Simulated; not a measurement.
# Complex band structure of ZnSeO₄

ZnSeO₄ in the orthorhombic space group Cmcm, a = 5.488 Å, b = 8.151 Å and c = 6.512 Å. The states were computed for this cell by PBE. Shown are waves along the normal of the (010) plane, without any component across it: on the right those that travel, on the left how fast the others decay. Energies count from the highest filled level.

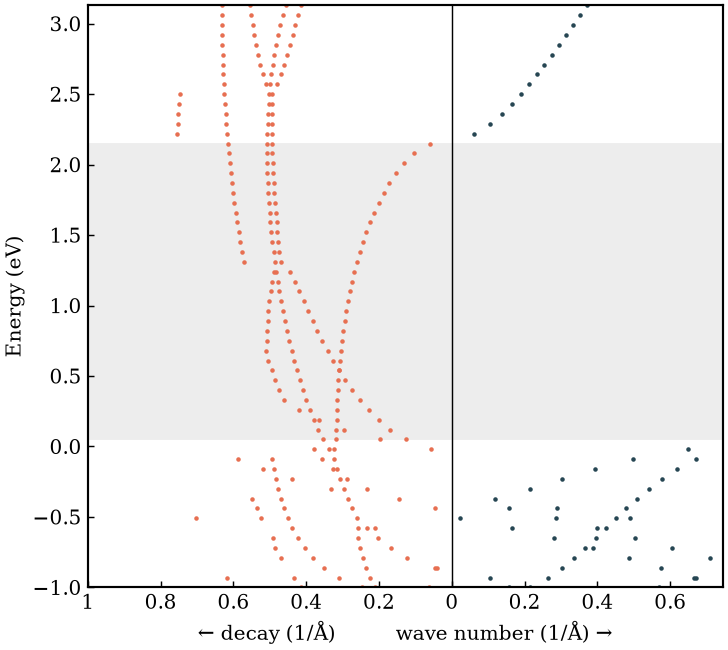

In the shaded range no wave travels along this direction; there every state dies off. The slowest one falls off by a factor e over 3.2 Å where it decays the fastest, 0.5 eV above the lower edge of that range. The chance to tunnel goes with the square of the amplitude: a layer 2.0 nm thick passes of the order of exp(−2 × 0.31 × 20) = 4 × 10⁻⁶ of the waves at that energy. PBE makes the gap too small as a rule, and with it the decay. The structure is taken as given: this run doesn't tell whether it is the form that the compound takes at room conditions.

Measured cost: 3.7 min on 2 threads of Arm Neoverse N1, shared host (SCF and transmission, PBE, ZnSeO4, 12 atoms, k-mesh 4×6×6, cutoff 420 eV).
